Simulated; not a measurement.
# Second-order optical response of SiC (Moissanite)

How strongly does SiC (Moissanite) double the frequency of light?

Program: an electronic-structure code. Level of theory: DFT, PBE, plane-wave PAW, default files, scalar-relativistic, independent-particle optical response without local fields. Results are calculated unless marked as measured.

## Step 1: Set-up

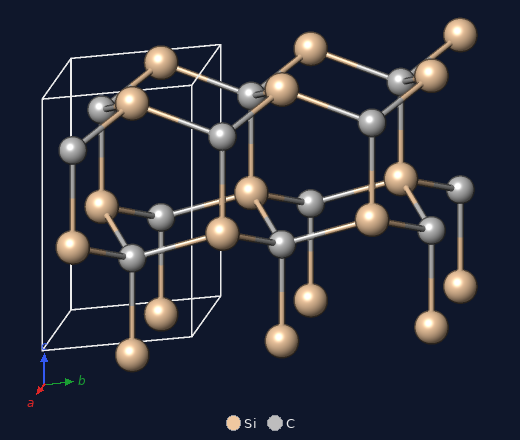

The starting structure, seen slightly off an axis (silicon light orange, carbon light grey). 2×3×1 cells are drawn. Some periodic images of atoms are drawn too.

## Step 2: Ground state and bands

First the ground state: is it a metal or has it a gap?

This step: DFT, PBE, plane-wave PAW, default files, scalar-relativistic, ground state.

The input, input.yaml:

```yaml
crystal:
  lattice:
    - [3.076, 0.0, 0.0]
    - [-1.538, 2.663894142, 0.0]
    - [0.0, 0.0, 5.048]
  atoms:
    - { symbol: Si, position: [0.6666666667, 0.3333333333, 0.5] }
    - { symbol: Si, position: [0.3333333333, 0.6666666667, 0.0] }
    - { symbol: C, position: [0.6666666667, 0.3333333333, 0.885] }
    - { symbol: C, position: [0.3333333333, 0.6666666667, 0.385] }
kpoints:
  mp_grid: { grid: [8, 8, 5] }
  band_path:
    path:
      - [[0.0, 0.0, 0.0], [0.5, 0.0, 0.0], [0.33333333, 0.33333333, 0.0], [0.0, 0.0, 0.0], [0.0, 0.0, 0.5], [0.5, 0.0, 0.5], [0.33333333, 0.33333333, 0.5], [0.0, 0.0, 0.5]]
      - [[0.5, 0.0, 0.5], [0.5, 0.0, 0.0]]
      - [[0.33333333, 0.33333333, 0.0], [0.33333333, 0.33333333, 0.5]]
    npoints: 6
scf:
  occupations: { method: fermi_dirac, width: 0.05 }
  n_extra_bands: 8
hamiltonian:
  xc: pbe
  pseudopotentials: { kind: paw }
output:
  forces: true
  stress: true
  populations: true
  write_bands: true
  write_density: true
  write_potential: true
  elf: true
  volumetric_format: npy
```

On the command line:

```console
dft run input.yaml --threads 4 --pin off --max-ram 8192MiB --backend cpu --events-out ev --progress --plain --runs-dir out
```

Numbers of over 12 decimals in the logs are rounded to 6 here.

Output:

```text
[...]
Crystal: 4 atoms, lattice volume = 41.364 Å³
Basis set: ecut = 420 eV, 785 PW (Γ), exchange–correlation on 48×48×72 points (8 copies of the dense FFT grid, shifted against one another)
Bands: 16, of which v1, the nominal top of the filled ones, is band 8 counted from 1 (7 counted from 0)
[...]
Space group: P63mc (ITA 186), of the structure as read, at distance tolerance 3.5e-5 Å
k-points: 30 of 320 (time reversal used)
[...]
preconditioner: auto → none  [insulator: Δε(μ)=2.555 eV  Ē_g=14.030 eV  σ=0.050 eV  W_gap=1.00  n_scr=2 (ndim 8)  ℏωp=23.1 eV  f_vac=0.000  D(μ)=0.00/eV (n_scr^D=0)  ε∞_Penn≈3.7]
[...]
SCF 1 converged in 6 iterations: F = -1774.264894 eV  dr2 = 1.26e-10
[...]
SCF converged after 6 iterations
Free energy (F): -1774.264894 eV
[...]
Fermi energy:    11.023662 eV
[...]
```

Run time: 0.96 s. Hardware: 4 threads of Arm Neoverse V2, shared host; peak memory 0.45 GiB.

Read-outs, printed or worked out from the files:

| Quantity | Value |
| --- | --- |
| free energy | -1774.2649 eV |
| Fermi energy | 11.02 eV |
| gap by band count | 2.580 eV |
| electrons | 16 |
| symmetry operations | 12 |
| pressure | 3.694 GPa |
| gap on the k-mesh | 2.580 eV |
| volume | 41.36 Å³ |
| gap on the path | 2.325 eV |
| least direct gap on the path | 4.079 eV |

There is a gap, 2.32 eV on the path. The cell is left with a pressure of 3.7 GPa and forces up to 0.75 eV/Å, as it stands unrelaxed at this level.

## Step 3: Spectrum

The spectrum is a sum over vertical transitions between filled and empty bands at the fixed density, so many empty bands are needed.

This step: DFT, PBE, plane-wave PAW, default files, scalar-relativistic, independent-particle optical response without local fields.

input.yaml, the sections that differ from step 2:

```yaml
kpoints:
  mp_grid: { grid: [8, 8, 5] }
scf:
  occupations: { method: fixed }
output:
  optics:
    e_range: [0, 20]
    de: 0.05
    sigma: 0.15
    nscf_kmesh: { grid: [12, 12, 5] }
    bands: { spectra_wanted_up_to: 20 }
# crystal, hamiltonian: as in step 2
```

Output:

```text
[...]
Crystal: 4 atoms, lattice volume = 41.364 Å³
Basis set: ecut = 420 eV, 785 PW (Γ)
Bands: 12, of which v1, the nominal top of the filled ones, is band 8 counted from 1 (7 counted from 0)
Symmetry: 12 space group operations
[...]
k-points: 30 of 320 (time reversal used)
[...]
SCF iter   1: F=—  HF=-1774.264978 eV  |F-HF|=—  |Δ(HF+E_count)|=         —  Δρ=2.40e-3  dr2=2.54e-3  ethr=1.77e-3  ⟨swp⟩=4.5  Hψ=2087  notcnv=0  defer=57
[...]
SCF iter   7: F=-1774.264962 eV  HF=-1774.264962 eV  |F-HF|=8.19e-12  |Δ(HF+E_count)|=  1.79e-10  Δρ=1.20e-7  dr2=3.60e-12  ethr=1.00e-12  ⟨swp⟩=4.5  Hψ=1553  notcnv=0
SCF 1 converged in 7 iterations: F = -1774.264962 eV  dr2 = 3.60e-12
[...]
NSCF: frozen V_eff on 57 k-points
[...]
output.optics: what the bands over the 31 summed would add to eps1, eps2 and the energy-loss function is held between a lower and an upper bound (8 Lanczos steps). eps1, eps2 and their loss function (loss_summed_bands) are given on every row as the summed bands alone make them. Along an axis, on a row where the two bounds hold the loss function to about 1 % of the greater of itself and 0.5 % of |1/eps|, its cell (loss_completed) is given, with the completed eps1 and eps2 that it is formed of (a cell that is left empty reads nan in the table and null in the record). The two bounds hold it so along every axis on all 401 rows up to 20.000 eV. [rest of the remark cut]
SCF converged after 7 iterations
Free energy (F): -1774.264962 eV
[...]
Internal energy: -1774.264962 eV  (E = F + TS)
E sigma→0 (E₀):  -1774.264962 eV
Fermi energy:    9.784197 eV
[...]
--- Band table (eV; the first three rows and the last of 30) ---
  k-point 0: bands = [... 4 lower, 8.2273, 9.5073, 9.5073, 9.7842, 14.4016, 15.7946, 16.2903, 16.2903]
  k-point 1: bands = [... 4 lower, 8.3335, 8.7104, 9.3663, 9.3663, 14.5817, 16.3595, 16.3595, 16.5982]
  k-point 2: bands = [... 4 lower, 8.6253, 8.6253, 9.0183, 9.0183, 15.1089, 15.9268, 16.6739, 16.6739]
  k-point 29: bands = [... 4 lower, 3.9767, 4.7468, 7.5481, 7.9827, 14.1410, 14.9451, 15.4556, 16.5468]
```

Elapsed: 14 s, on 4 threads; peak memory 0.73 GiB.

Reading the cycles: dr2 is the Hartree energy of the density residual (eV), the measure of convergence; HF is the Harris–Foulkes estimate of the energy, which meets the free energy F at convergence.

Numbers from this step:

| Quantity | Value |
| --- | --- |
| electronic dielectric constant ε∞, mean over x, y and z (by symmetry where fewer were run) | 7.294 |
| absorption onset, first axis (α over 10⁴ cm⁻¹, or the direct gap if that lies higher) | 4.648 eV |
| main peak of Im epsilon, first axis | 6.484 eV |
| least direct gap on the mesh | 4.079 eV |
| bands summed | 31 |
| spectra valid up to | 27.31 eV |
| program's estimate of the k-sum error in Im epsilon | 0.05 % |
| electrons in the f-sum | 13.55 |

The Im ε has structure finer than the step of the table below, so its rows give means over 1 eV, whole bins alone (the curve runs from 0 to 20 eV). Peaks (eV: height): E ∥ x or y 6.5: 21.6; E ∥ z 6.5: 21.3, 7.4: 18.6.

The Im ε by photon energy; means over each step:

| photon energy (eV) | E ∥ x or y | E ∥ z |
| --- | --- | --- |
| 4 | 0.00160 | 0.00193 |
| 5 | 1.66 | 6.43 |
| 6 | 13.9 | 16.1 |
| 7 | 17.4 | 16.8 |
| 8 | 12.7 | 12.2 |
| 9 | 9.91 | 8.50 |
| 10 | 6.11 | 5.09 |
| 11 | 3.90 | 3.70 |
| 12 | 2.89 | 2.72 |
| 13 | 2.06 | 1.95 |
| 14 | 1.44 | 1.34 |
| 15 | 1.06 | 0.928 |
| 16 | 0.776 | 0.698 |
| 17 | 0.563 | 0.575 |
| 18 | 0.428 | 0.446 |
| 19 | 0.333 | 0.342 |

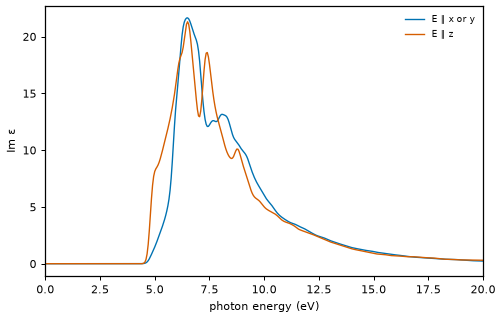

Im ε against photon energy.

## Step 4: Second-order susceptibility

Perturbation theory gives the static χ(2) as a third derivative of the energy, with local fields and without empty bands; it vanishes with a centre of inversion.

This step: DFT, PBE, plane-wave PAW, default files, scalar-relativistic, static second-order response by perturbation theory.

input.yaml, as its differences from that of step 3:

```diff
@@ -17,8 +17,3 @@
   pseudopotentials: { kind: paw }
-output:
-  optics:
-    e_range: [0, 20]
-    de: 0.05
-    sigma: 0.15
-    nscf_kmesh: { grid: [12, 12, 5] }
-    bands: { spectra_wanted_up_to: 20 }
+dielectric:
+  raman: true
```

Output:

```text
[...]
Crystal: 4 atoms, lattice volume = 41.364 Å³
Basis set: ecut = 420 eV, 785 PW (Γ), exchange–correlation on 48×48×72 points (8 copies of the dense FFT grid, shifted against one another)
Bands: 12, of which v1, the nominal top of the filled ones, is band 8 counted from 1 (7 counted from 0)
[...]
k-points: 93 of 320 (irreducible under 2 space group operations, time reversal used)
[...]
SCF 1 converged in 7 iterations: F = -1774.264894 eV  dr2 = 3.34e-12
[...]
DFPT response loops at Γ: preconditioner auto → Resta (q_TF=auto, 2.329 Å⁻¹)  ε∞=4.8 (no band partly filled); β = 1.00, the filter's whole step (`scf.mixing.beta` (0.50) is not read by the response loops at its default; to damp them type it under 1.00, their step now; it binds the ground state too); Broyden in place of MSR1
[...]
Bands: 9, of which v1, the nominal top of the filled ones, is band 8 counted from 1 (7 counted from 0)
k-points: 224
[...]
SCF 1 converged in 5 iterations: F = -1774.264991 eV  dr2 = 1.61e-11
[...]
SCF converged after 7 iterations
Free energy (F): -1774.264894 eV
[...]
Fermi energy:    9.784123 eV
[...]
ε∞ (high-frequency dielectric tensor):
[...]
solved inside a basis spanned on kpoints, on 14×14×8 k-points transformed towards the longest dipole: ε∞ is read to err by 2.3e-2, Z* by 1.3e-2 e (field_mesh: kpoints solves on kpoints); Z* is corrected for what the basis lacks
[...]
```

Wall time 1.7 min (4 threads); peak memory 1.7 GiB; 6.8 min of CPU time.

This step gave:

| Quantity | Value |
| --- | --- |
| largest chi(2) component at low energy | 12.23 pm/V |

Static second-order susceptibility; symmetry ties some of these components together. Chi2, by row:

| component | χ(2) (pm/V) | d (pm/V) |
| --- | --- | --- |
| xxz | -12.23 | -6.12 |
| yyz | -12.23 | -6.12 |
| zzz | 3.17 | 1.59 |

## Step 5: Summary of results

* gap on the path: 2.32 eV
* least direct gap on the path: 4.08 eV
* electronic dielectric constant ε∞, mean over x, y and z (by symmetry where fewer were run) (independent particles): 7.29
* absorption onset, first axis (α over 10⁴ cm⁻¹, or the direct gap if that lies higher): 4.65 eV
* main peak of Im epsilon, first axis: 6.48 eV
* largest chi(2) component at low energy (second-order susceptibility): 12.2 pm/V

**Reading.** The largest component at low energy is 12.2 pm/V. In the base spectrum excitons and phonon-assisted transitions are missing, and so are local fields; PBE gaps are as a rule too small, which pulls the onset down and ε∞ up. In the base run ε includes the program's bounded estimate of what the bands above those summed add.

[Logs are printed without paths, hosts, clocks, repeated set-up lines and the standing remarks that a program may print on its own settings, such as how far it seeks lower states.]

[Hosts, paths, dates, database ids (printed as entryN), source tags and the programs' standing remarks are cut or masked in the printed files.]
